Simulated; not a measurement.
# Li₂S: valence photoemission at four photon energies

Li₂S (space group Fm3̄m, No. 225); a = 5.689 Å. Computed with PBEsol (a plane-wave cutoff of 420 eV and 8 × 8 × 8 k-points); the density of states was taken on 12 × 12 × 12 k-points. Each shell's density of states is weighted with its atomic cross section and its angular factor (linearly polarised light, analyser at 0°) and broadened (Gaussian of 0.2 eV, Lorentzian of 0.1 eV growing by 0.08 eV per eV of depth).

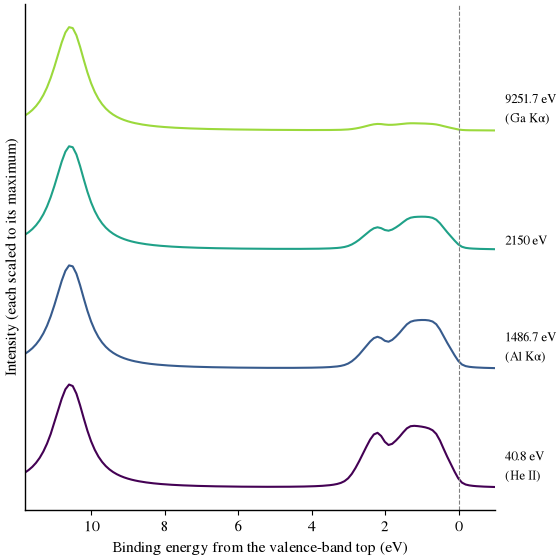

Shares of the plotted intensity:

| photon energy | S 3s (%) | S 3p (%) | Li 2s (%) |
| --- | --- | --- | --- |
| 40.8 eV (He II) | 47 | 39 | 14 |
| 1486.7 eV (Al Kα) | 61 | 39 | 0 |
| 2150 eV | 70 | 30 | 0 |
| 9251.7 eV (Ga Kα) | 93 | 7 | 0 |

The strongest peak in the plot stays near 10.6 eV at every photon energy. S 3s gives 47 % of the plotted intensity at 40.8 eV and 93 % at 9251.7 eV.

The levels are Kohn–Sham ones, so measured peaks can lie elsewhere, and satellites and background are missing.

Cost of the run (SCF, bands and DOS, PBEsol, Li2S, 3 atoms, k-mesh 8×8×8, cutoff 420 eV, dense mesh 12×12×12): 3.8 s of wall time on 2 threads of Arm Neoverse N1, shared host.
